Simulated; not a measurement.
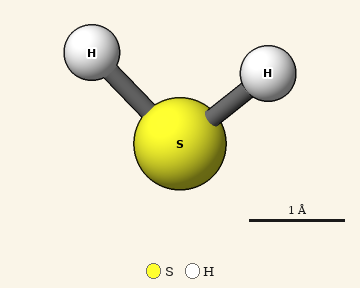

*The structure as given in the input (ball-and-stick view, seen at a tilt).*

Bond lengths as drawn: H–S 1.34 Å.

Single-point calculation of H2S

System: H2S.
Method: RKS CAM-B3LYP-D4/def2-TZVPP.

The geometry comes from this level: PBE0-D4/def2-TZVP.

Log
```
Functional definition: CAM-B3LYP
  name "CAM-B3LYP"
  cite "Yanai, Tew & Handy, Chem. Phys. Lett. 393, 51 (2004) doi:10.1016/j.cplett.2004.06.011"
  cite "Iikura, Tsuneda, Yanai & Hirao, J. Chem. Phys. 115, 3540 (2001) doi:10.1063/1.1383587"
  cite "Becke, Phys. Rev. A 38, 3098 (1988) doi:10.1103/PhysRevA.38.3098"
  cite "Lee, Yang & Parr, Phys. Rev. B 37, 785 (1988) doi:10.1103/PhysRevB.37.785"
  cite "Vosko, Wilk & Nusair, Can. J. Phys. 58, 1200 (1980) doi:10.1139/p80-159"
  parameter alpha = 0.19
  parameter beta = 0.46
  parameter omega = 0.33/bohr
  parameter ac = 0.81
  # Exact exchange under (alpha + beta erf(omega r))/r, Becke's under what is left of 1/r.
  exchange = (1 - alpha - beta)*b88_x + beta*b88_x_sr(omega) + alpha*exact_x + beta*exact_x_lr(omega)
  correlation = (1 - ac)*vwn5_c + ac*lyp_c
414 factors; their error is unknown
87 factors; integrals over basis functions are off by at most 9.9e-5 eV
mean field evaluation 1: about -10868.2395 eV, gradient 1.1e1 eV
mean field evaluation 2: about -10868.4644 eV, gradient 8.9e0 eV
mean field evaluation 4: about -10868.6115 eV, gradient 1.7e-1 eV
mean field evaluation 8: about -10868.6181 eV, gradient 1.3e-2 eV
mean field -10868.61807995 eV, -399.4143474242 hartree, gradient 1.9e-5 eV, S^2 0.000000; 0 other end points of the search recorded, 0 dependent functions left out
reference -10868.61815703 eV, -399.4143502570 hartree; 9, 9 occupied and 61, 61 virtual orbitals, 414 factors
Total energy: -10868.63011237 eV, -399.4147896074 hartree
```

This output came from the following input.

Input file
```yaml
crystal:
  periodic: [false, false, false]
  atoms:
    - {symbol: S, position_ang: [1.964513, 0.520451, -0.349987]}
    - {symbol: H, position_ang: [1.816886, 1.338604, 0.702669]}
    - {symbol: H, position_ang: [1.853387, 1.533658, -1.222027]}
basis:
  gaussian: {orbitals: def2-TZVPP}
hamiltonian: {xc: {name: CAM-B3LYP}, dispersion: d4}
```

Command:
```bash
dft run in.yaml --threads 8 --pin off --events-out ev --progress --plain --max-ram 19148MiB
```

Summary

- outcome: converged
- total energy: −10868.6301 eV
- mean-field energy: −10868.6182 eV
- dispersion energy: −0.0120 eV
- SCF solution under orbital rotations: stable
- hardware: 8 threads of Intel Xeon @ 2.50GHz, 31 GiB of memory available, shared host
- peak memory: 0.52 GiB

Run time: the CAM-B3LYP-D4/def2-TZVPP run behind this (3 atoms in its input) took 0.3 s (wall time) on 8 threads of Intel Xeon Platinum 8259CL. The machine was shared with other jobs. The program was a development build.
